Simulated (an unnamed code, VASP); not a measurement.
**Cross-check of CsAu between VASP and the unnamed code**

One calculation is typed for both programs; each brings its own data sets and cutoff. How far apart do they land?

Main program and level: unnamed code; plane waves, with VASP 6.6.1 beside it; relaxation of cell and atoms at r2SCAN.

### 1. Set-up

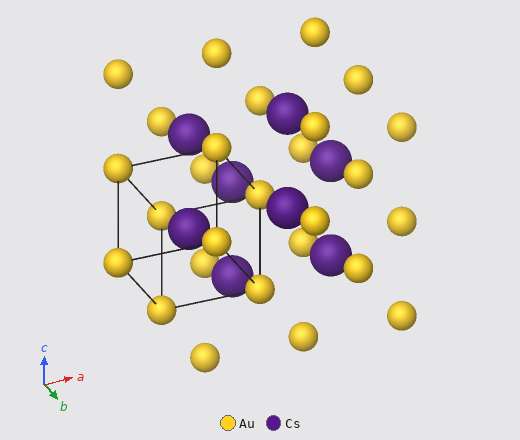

Start, viewed from a free direction; gold yellow, caesium purple. 2×2×2 cells are drawn. Some periodic images of atoms are drawn too.

Structure file:

```cif
data_structure
_symmetry_space_group_name_H-M 'Pm-3m'
_symmetry_Int_Tables_number 221
_cell_length_a 4.3002
_cell_length_b 4.3002
_cell_length_c 4.3002
_cell_angle_alpha 90.000
_cell_angle_beta 90.000
_cell_angle_gamma 90.000
_cell_volume 79.52
loop_
_atom_site_label
_atom_site_type_symbol
_atom_site_symmetry_multiplicity
_atom_site_Wyckoff_symbol
_atom_site_fract_x
_atom_site_fract_y
_atom_site_fract_z
_atom_site_occupancy
Au1 Au 1 a 0.00000 0.00000 0.00000 1
Cs1 Cs 1 b 0.50000 0.50000 0.50000 1
```

### 2. VASP: relaxation of cell and atoms, r2SCAN

The relaxed volume is the usual yardstick between codes: its relative difference is about their pressure difference at one cell divided by the bulk modulus.

Lines of VASP's logs that name or quote its potential files are left out.

INCAR reads:

```
SYSTEM = CsAu
PREC = Accurate
ENCUT = 450
EDIFF = 1E-06
NELM = 100
ISMEAR = 1
SIGMA = 0.15
LREAL = .FALSE.
ALGO = Normal
METAGGA = R2SCAN
LASPH = .TRUE.
NBANDS = 16
LORBIT = 11
LWAVE = .FALSE.
LCHARG = .FALSE.
KPAR = 4
IBRION = 2
NSW = 50
ISIF = 3
EDIFFG = -0.006
```

POSCAR reads:

```
CsAu
1.0
    4.3001611578      0.0000000000      0.0000000000
    0.0000000000      4.3001611578      0.0000000000
    0.0000000000      0.0000000000      4.3001611578
Au Cs
1 1
Direct
    0.0000000000      0.0000000000      0.0000000000
    0.5000000000      0.5000000000      0.5000000000
```

KPOINTS reads:

```
Automatic mesh
0
Gamma
10 10 10
0 0 0
```

PAW data sets: Au and Cs_sv (PBE family, release 64).

Command:

```console
mpirun -np 4 vasp_std
```

Numbers of over 12 decimals in the logs are rounded to 6 here.

Output:

```text
[banner, memory and clock lines left out]
running    4 mpi-ranks, on    1 nodes
 distrk:  each k-point on    1 cores,    4 groups
 distr:  one band on    1 cores,    1 groups

 POSCAR found type information on POSCAR AuCs
 POSCAR found :  2 types and       2 ions
|                                                                             |
|               ----> ADVICE to this user running VASP <----                  |
|                                                                             |
|     You enforced a specific xc type in the INCAR file but a different       |
|     [... a line on the potential file left out ...]
|     I HOPE YOU KNOW WHAT YOU ARE DOING!                                     |
|                                                                             |

 LDA part: xc-table for (None), standard interpolation
 POSCAR, INCAR and KPOINTS ok, starting setup
 FFT: planning ... GRIDC
 FFT: planning ... GRID_SOFT
 FFT: planning ... GRID
 WAVECAR not read
 entering main loop
       N       E                     dE             d eps       ncg     rms          rms(c)
DAV:   1     0.298827720552E+02    0.29883E+02   -0.81981E+03  1816   0.958E+02
DAV:   2    -0.772919563401E+02   -0.10717E+03   -0.10111E+03  2352   0.194E+02
DAV:   3    -0.823999681690E+02   -0.51080E+01   -0.50992E+01  2240   0.451E+01
DAV:   4    -0.824378979462E+02   -0.37930E-01   -0.37927E-01  2224   0.424E+00
DAV:   5    -0.824382750218E+02   -0.37708E-03   -0.37707E-03  2296   0.420E-01    0.311E+00
DAV:   6    -0.764180603347E+02    0.60202E+01   -0.29601E+00  1888   0.129E+01    0.241E+00
DAV:   7    -0.763593651087E+02    0.58695E-01   -0.13472E-01  2312   0.247E+00    0.105E+00
DAV:   8    -0.763500105076E+02    0.93546E-02   -0.28293E-01  2192   0.318E+00    0.880E-01
DAV:   9    -0.763426073047E+02    0.74032E-02   -0.33451E-02  1856   0.130E+00    0.246E-01
DAV:  10    -0.763441190219E+02   -0.15117E-02   -0.26740E-02  2048   0.109E+00    0.384E-01
DAV:  11    -0.763424002074E+02    0.17188E-02   -0.77371E-03  1896   0.564E-01    0.294E-02
DAV:  12    -0.763424247633E+02   -0.24556E-04   -0.16490E-04  2096   0.683E-02    0.715E-03
DAV:  13    -0.763424251243E+02   -0.36093E-06   -0.20493E-06  2040   0.111E-02
   1 F= -.76342425E+02 E0= -.76342428E+02  d E =-.763424E+02
[...]
2 F= -.76342814E+02 E0= -.76342817E+02  d E =-.389058E-03
[...]
3 F= -.76342990E+02 E0= -.76342993E+02  d E =-.564959E-03
 curvature:  -2.86 expect dE=-0.299E-03 dE for cont linesearch -0.299E-03
 ZBRENT: interpolating
 opt :   2.8780  next Energy=   -76.343096 (dE=-0.671E-03)
 bond charge predicted
       N       E                     dE             d eps       ncg     rms          rms(c)
DAV:   1    -0.763489617692E+02   -0.59717E-02   -0.11322E-01  1792   0.253E+00    0.516E-01
DAV:   2    -0.763434341906E+02    0.55276E-02   -0.19578E-02  1808   0.941E-01    0.143E-01
DAV:   3    -0.763432062651E+02    0.22793E-03   -0.69440E-04  1872   0.169E-01    0.103E-01
DAV:   4    -0.763431092711E+02    0.96994E-04   -0.32562E-04  1992   0.906E-02    0.135E-02
DAV:   5    -0.763431051303E+02    0.41408E-05   -0.30391E-05  1904   0.398E-02    0.141E-02
DAV:   6    -0.763431023025E+02    0.28278E-05   -0.36179E-06  1952   0.130E-02    0.224E-03
DAV:   7    -0.763431027300E+02   -0.42752E-06   -0.37627E-07   984   0.408E-03
   4 F= -.76343103E+02 E0= -.76343106E+02  d E =-.677606E-03
 curvature:  -1.01 expect dE=-0.726E-06 dE for cont linesearch -0.726E-06
 trial: gam= 0.00000 g(F)=  0.318E-67 g(S)=  0.718E-06 ort =-0.156E-04 (trialstep = 0.138E+01)
 search vector abs. value=  0.718E-06
 reached required accuracy - stopping structural energy minimisation
```

OUTCAR, selected parts (step 2):

```text
ion  position               nearest neighbor table
   1  0.000  0.000  0.000-
   2  0.500  0.500  0.500-

  LATTYP: Found a simple cubic cell.
 ALAT       =     4.3001611578

 Subroutine GETGRP returns: Found 48 space group operations
 (whereof 48 operations were pure point group operations)

The static configuration has the point symmetry O_h .

 Found     56 irreducible k-points:

   k-points           NKPTS =     56   k-points in BZ     NKDIM =     56   number of bands    NBANDS=     16

   dimension x,y,z NGX =    30 NGY =   30 NGZ =   30
   dimension x,y,z NGXF=    60 NGYF=   60 NGZF=   60

   ENCUT  =  450.0 eV  33.07 Ry    5.75 a.u.   7.44  7.44  7.44*2*pi/ulx,y,z

   NELECT =      20.0000    total number of electrons

 k-points in reciprocal lattice and weights: Automatic mesh
   0.00000000  0.00000000  0.00000000       0.001
   0.10000000  0.00000000  0.00000000       0.006
   0.20000000  0.00000000  0.00000000       0.006
   0.30000000  0.00000000  0.00000000       0.006
   0.40000000  0.00000000  0.00000000       0.006
   0.50000000  0.00000000  0.00000000       0.003
   0.10000000  0.10000000  0.00000000       0.012
   0.20000000  0.10000000  0.00000000       0.024
   0.30000000  0.10000000  0.00000000       0.024
[...]
0.50000000  0.50000000  0.40000000       0.006
   0.50000000  0.50000000  0.50000000       0.001

 average (electrostatic) potential at core
       1 -75.1278       2 -54.7987

 E-fermi :   1.8692

 k-point     1 :       0.0000    0.0000    0.0000
  band No.  band energies     occupation
    ...
      6      -0.8093      2.00000
      7      -0.8093      2.00000
      8      -0.4106      2.00000
      9      -0.4106      2.00000
     10      -0.4106      2.00000
     11       6.0962      0.00000
     12       6.0962      0.00000
     13       8.6755      0.00000
     14       8.6755      0.00000
     15       8.6755      0.00000
    ...

 k-point     2 :       0.1000    0.0000    0.0000
  band No.  band energies     occupation
    ...
      6      -0.8006      2.00000
      7      -0.7686      2.00000
      8      -0.4096      2.00000
      9      -0.4096      2.00000
     10      -0.4075      2.00000
     11       6.0493      0.00000
     12       6.0955      0.00000
     13       8.2559      0.00000
     14       8.3010      0.00000
     15       8.3010      0.00000
    ...

 k-point     3 :       0.2000    0.0000    0.0000
  band No.  band energies     occupation
    ...
      6      -0.7340      2.00000
      7      -0.6329      2.00000
      8      -0.4064      2.00000
      9      -0.4064      2.00000
     10      -0.3994      2.00000
     11       5.5249      0.00000
     12       6.0935      0.00000
     13       7.6507      0.00000
     14       7.6507      0.00000
     15       8.1678      0.00000
    ...

  Total        0.0031492      0.0031492      0.0031492      0.0000000      0.0000000     -0.0000000
  in kB        0.0643697      0.0643697      0.0643697      0.0000000      0.0000000     -0.0000000
  external PRESSURE =       0.0643697 kB  Pullay stress =       0.0000000 kB

  energy-cutoff  :      450.00
  volume of cell :       78.39
      direct lattice vectors                 reciprocal lattice vectors
     4.279678126 -0.000000000  0.000000000     0.233662432  0.000000000  0.000000000
    -0.000000000  4.279678126 -0.000000000     0.000000000  0.233662432  0.000000000
    -0.000000000 -0.000000000  4.279678126     0.000000000  0.000000000  0.233662432

 POSITION                                       TOTAL-FORCE (eV/Angst)
 -----------------------------------------------------------------------------------
      0.00000      0.00000      0.00000        -0.000000      0.000000      0.000000
      2.13984      2.13984      2.13984         0.000000     -0.000000      0.000000
 -----------------------------------------------------------------------------------
    total drift:                               -0.000000     -0.000000     -0.000000

  FREE ENERGIE OF THE ION-ELECTRON SYSTEM (eV)
  ---------------------------------------------------
  free  energy   TOTEN  =       -76.3431027300 eV

  energy  without entropy=      -76.3431123216  energy(sigma->0) =      -76.34310593

 reached required accuracy - stopping structural energy minimisation

 total charge
# of ion       s       p       d       tot
------------------------------------------
    1        0.844   0.015   8.829   9.688
    2        1.860   4.691   0.043   6.594
--------------------------------------------------
tot          2.704   4.707   8.872  16.282

[... 3 further parts left out ...]
```

### 3. The unnamed code: relaxation of cell and atoms, r2SCAN

The unnamed code runs on its default PAW (the set named soft_2) files.

The same cell, functional, mesh and smearing now go to the unnamed code, which takes its cutoff from its data sets.

input.yaml reads:

```yaml
crystal:
  lattice:
    - [4.3001611578, 0.0, 0.0]
    - [0.0, 4.3001611578, 0.0]
    - [0.0, 0.0, 4.3001611578]
  atoms:
    - { symbol: Au, position: [0.0, 0.0, 0.0] }
    - { symbol: Cs, position: [0.5, 0.5, 0.5] }
hamiltonian:
  xc: r2scan
  pseudopotentials: { kind: paw }
kpoints:
  mp_grid: { grid: [10, 10, 10] }
scf:
  occupations: { method: methfessel_paxton, width: 0.15 }
relax:
  f_tol: 0.01
  max_steps: 60
  cell: { stress_tol: 0.05 }
output:
  forces: true
  stress: true
```

Command:

```console
dft run input.yaml --threads 4 --pin off --max-ram 9216MiB --backend cpu --events-out ev --progress --plain --runs-dir out
```

Output:

```text
Engine: dft, aarch64-unknown-linux-gnu
Pseudopotentials: kind: paw
Pseudopotential: Au, paw, valence charge 19, recommended cutoff 500 eV (meta_gga), Au.paw
Pseudopotential: Cs, paw, valence charge 9, recommended cutoff 500 eV (meta_gga), Cs.paw
Functional definition: r2SCAN
  parameter k0 = 0.174
  parameter k1 = 0.065
  parameter a1 = 4.9479
  exchange = r2scan_x(k0 = k0, k1 = k1, a1 = a1)
  correlation = r2scan_c
Crystal: 2 atoms, lattice volume = 79.516 Å³
Basis set: ecut = 500 eV, 2007 PW (Γ), exchange–correlation on 128×128×128 points (64 copies of the dense FFT grid, shifted against one another)
Bands: 18, of which v1, the nominal top of the filled ones, is band 14 counted from 1 (13 counted from 0)
Symmetry: 48 space group operations
Space group: Pm-3m (ITA 221), of the structure as read, at distance tolerance 4.3e-5 Å
k-points: 56 of 1000
Non-local potential: Au, projectors of the file, l = 0: 3, l = 1: 2, l = 2: 2, l = 3: 1
Non-local potential: Cs, projectors of the file, l = 0: 3, l = 1: 2, l = 2: 2, l = 3: 2
PAW form: soft (Blöchl's): semilocal exchange-correlation on the pseudo side does not see the compensation charge
PAW frozen core: Au, regenerated for the run's functional (the file was generated under x = pbe(κ = 0.804, μ = 0.219515), c = pbe(β = 0.066725))
PAW frozen core: Cs, regenerated for the run's functional (the file was generated under x = pbe(κ = 0.804, μ = 0.219515), c = pbe(β = 0.066725))
PAW one-centre angular grid: Au, 590 points (default); XC on 160 Gauss nodes
PAW one-centre angular grid: Cs, 302 points (default); XC on 160 Gauss nodes
Initial density: superposition of atomic densities (neutral atoms: chi_scale 0, normalization atom), corrected by the library's trained network
Initial wavefunctions: pseudopotential atomic-orbital guess
Functional: x = r2scan, c = r2scan; τ floored in thin density (d = 2e-4 eV/Å³)
SCF iter   1: F=—  HF=-18850.149599 eV  |F-HF|=—  |Δ(HF+E_count)|=         —  Δρ=7.58e-3  dr2=7.36e-2  dr2_τ=2.40e-2  ethr=1.77e-3  ⟨swp⟩=5.8  Hψ=5098  notcnv=0
preconditioner: auto → Resta (q_TF=auto, 2.293 Å⁻¹)  ε∞=5.0  [insulator: Δε(μ)=1.434 eV  Ē_g=8.782 eV  σ=0.150 eV  W_gap=1.00  n_scr=18 (ndim 8)  ℏωp=17.7 eV  f_vac=0.000  D(μ)=-0.00/eV (n_scr^D=0)  ε∞_Penn≈5.0]
SCF iter   2: F=—  HF=-18850.151744 eV  |F-HF|=—  |Δ(HF+E_count)|=   2.14e-3  S|Δr|=    0.00e0  Δρ=2.31e-3  dr2=5.41e-3  dr2_τ=2.15e-3  ethr=2.63e-4  ⟨swp⟩=2.0  Hψ=1974  notcnv=0
SCF iter   3: F=—  HF=-18850.150998 eV  |F-HF|=—  |Δ(HF+E_count)|=   7.46e-4  S|Δr|=    0.00e0  Δρ=1.05e-3  dr2=1.01e-3  dr2_τ=8.66e-5  ethr=1.93e-5  ⟨swp⟩=2.7  Hψ=1526  notcnv=0
SCF iter   4: F=—  HF=-18850.150834 eV  |F-HF|=—  |Δ(HF+E_count)|=   1.64e-4  S|Δr|=    0.00e0  Δρ=2.02e-4  dr2=4.26e-5  dr2_τ=2.37e-6  ethr=3.59e-6  ⟨swp⟩=2.0  Hψ=1586  notcnv=0
SCF iter   5: F=—  HF=-18850.150847 eV  |F-HF|=—  |Δ(HF+E_count)|=   1.24e-5  S|Δr|=    0.00e0  Δρ=5.16e-5  dr2=2.15e-6  dr2_τ=1.14e-7  ethr=1.52e-7  ⟨swp⟩=2.1  Hψ=1580  notcnv=0
SCF iter   6: F=-18850.150848 eV  HF=-18850.150848 eV  |F-HF|=6.16e-8  |Δ(HF+E_count)|=   1.54e-6  S|Δr|=    0.00e0  Δρ=8.58e-6  dr2=6.96e-8  dr2_τ=6.87e-9  ethr=3.57e-10  ⟨swp⟩=3.9  Hψ=4590  notcnv=0
SCF 1 converged in 6 iterations: F = -18850.150848 eV  dr2 = 6.96e-8
  greatest PAW one-centre occupation: 1.002 electrons in one spin orbital (limit 2), on the Au atom at site 0 (counted from 0), in its partial waves of l = 0
relax step   1: F+E_penalty+E_count = -18850.15084813 eV  Δ(F+E_penalty+E_count) = +0.000e0 eV  max|allowed force component| = 9.861e-31 eV/Å  Δτ_max = 0.0000 Å  P = -0.240 GPa  Ω = 79.516 Å³  (6 SCF iters, dr2 threshold 1.00e-7 eV, accepted)
[...]
relax step   2: F+E_penalty+E_count = -18850.15152835 eV  Δ(F+E_penalty+E_count) = -6.802e-4 eV  max|allowed force component| = 3.451e-31 eV/Å  Δτ_max = 0.0000 Å  P = -0.157 GPa  Ω = 79.010 Å³  energy of the carried Pulay correction = +5.344e-5 eV  (5 SCF iters, dr2 threshold 1.44e-7 eV, accepted)
[...]
relax step   3: F+E_penalty+E_count = -18850.15207363 eV  Δ(F+E_penalty+E_count) = -5.453e-4 eV  max|allowed force component| = 7.231e-31 eV/Å  Δτ_max = 0.0000 Å  P = +0.006 GPa  Ω = 78.074 Å³  energy of the carried Pulay correction = +1.532e-4 eV  (6 SCF iters, dr2 threshold 6.13e-8 eV, accepted)
[...]
relax step   4: F+E_penalty+E_count = -18850.15192866 eV  Δ(F+E_penalty+E_count) = +1.450e-4 eV  max|allowed force component| = 5.259e-31 eV/Å  Δτ_max = 0.0000 Å  P = +0.004 GPa  Ω = 78.074 Å³  stress off target by 4.22e-3 GPa  SCF on the basis re-selected at this cell (its energy is not comparable with the rows above)  (6 SCF iters)
basis re-selected at this cell: Δ(F+E_penalty+E_count) = +1.450e-4 eV, ΔP = -0.002 GPa vs the last step (what re-selecting the basis moved, of the pressure what is left beyond the Pulay correction that the steps carried, after the strain that the cell walked since its last selection, with what the two solves' SCF thresholds leave and, on support functions, any second-order correction that the steps lacked; it is no m [...]
SCF converged after 6 iterations
Stability not checked: this state was not tested for a lower state beside it, because cold or Methfessel-Paxton smearing, or corrected tetrahedra, fill the levels in a way that the test cannot read (fill_not_monotonic; see scf.lower_state_search)
Free energy (F): -18850.151929 eV
Harris-Foulkes:  -18850.151929 eV  (|F-HF|=2.55e-11)
Internal energy: -18850.151929 eV  (E = F + TS)
E sigma→0 (E₀):  -18850.151929 eV
Fermi energy:    7.456529 eV
Step filling:    the computed levels leave a gap of 1.3180 eV = 8.8 smearing widths at the electron count; against every level under it full and every level over it empty, smearing changes F+E_penalty+E_count by +5.75e-10 meV and its σ→0 estimate by -5.11e-9 meV
--- Per-component energies (eV) ---
  E_band       = -480.772468
  E_kinetic    = 751.941150
  E_local      = -3328.219606  (includes V_loc(G=0)·N_el)
  E_nonlocal   = 103.684017
  E_hartree    = 1403.555587
  E_xc         = -381.272793
  E_vxc        = -446.768802  (∫ρ·V_xc dr)
  E_paw        = -14825.119677  (= ΣΔE_a)
  E_vpaw       = -397.342128  (= ΣTr[D̂ρ^β])
  E_aug_tail   = 0.000758  (compensation charges beyond the density's cutoff)
  E_vtau       = 28.820760  (kinetic-family band-sum trace: ∫τ·v_τ [+ j·A + Jᵃ·Aᵃ] dr)
  E_ewald      = -2574.594922
  E_core_change = -0.126444  (= ΣΔE_core)
  E_smearing   = 0.000000  (= −TS)
  E_closure    = 0.000000  (closes the sum)
  Σ components = -18850.151929   (vs F -18850.151929, Δ=0.00e0)
--- Forces (eV/Å), atoms counted from 1 ---
  atom   1  Au     0.00000000     0.00000000    -0.00000000
  atom   2  Cs     0.00000000    -0.00000000     0.00000000
  max |Σ_I F_I| component: 1.58e-30 eV/Å
--- Stress (GPa, compression-positive) ---
        0.004224      -0.000000       0.000000
       -0.000000       0.004224      -0.000000
       -0.000000      -0.000000       0.004224
  P = ⅓ Tr σ = 0.0042 GPa (0.042 kbar)
--- Relaxed structure (3 steps of the walk, 3 accepted, 1 SCFs on fresh bases) ---
  F+E_penalty+E_count = -18850.15192866 eV   max|allowed force component| = 5.259e-31 eV/Å   (the final SCF, on the basis selected at the relaxed cell)
  cell:  # Å, volume = 78.0738 Å³
    - [4.274005, 0, 0]
    - [0, 4.274005, 0.0]
    - [0, 0, 4.274005]
  atoms:
    - { symbol: Au, position: [0, 0, 0] }
    - { symbol: Cs, position: [0.5, 0.5, 0.5] }
```

Elapsed: 7.3 s, on 4 threads of Arm Neoverse V2, shared host; peak memory 0.54 GiB.

### 4. Comparison

Known differences besides the PAW data sets themselves: VASP keeps PBE cores, the unnamed code makes them for the functional; both relaxations stop at a tolerance, which leaves soft axes loose, and VASP keeps its plane-wave basis; the data sets hold 28 valence electrons in the unnamed code (default PAW (the set named soft_2) files) and 20 in VASP; the cutoff is 500 eV in the unnamed code and 450 eV in VASP; the unnamed code adds a Pulay correction to the stress that steers its cell, VASP none. Total energies have different zeros and are not compared.

Both answers:

```
                                         quantity  unnamed  VASP  difference
                                      volume (Å³)   78.07  78.39     -0.40 %
edge a after relaxation, in the typed setting (Å)   4.274  4.280     -0.13 %
```

The walks stopped with 0.00 GPa left in the unnamed code and 0.01 GPa in VASP; each walk ends within a tolerance, so the volume difference is uncertain by about these residues over the bulk modulus, most in soft cells.

### 5. Outcome

| Quantity | Value |
| --- | --- |
| difference in volume (relaxation of cell and atoms, r2SCAN) | -0.40 % |

What this shows: The difference in volume is -0.40 % (relaxation of cell and atoms, r2SCAN), within the 1.2 % picked in this series as the mark of a large difference, as far as the stopping tolerances let one tell. 1 further run on this material is not shown. Differences of this kind measure data sets and numerical settings, not the functional's error against experiment.

[Lines on the potential files, build, host, timing and source positions are cut from VASP's logs without a mark.]

[Logs are printed without paths, hosts, clocks, repeated set-up lines and the standing remarks that a program may print on its own settings, such as how far it seeks lower states.]

[Hosts, paths, dates, database ids (printed as entryN), source tags and the programs' standing remarks are cut or masked in the printed files.]
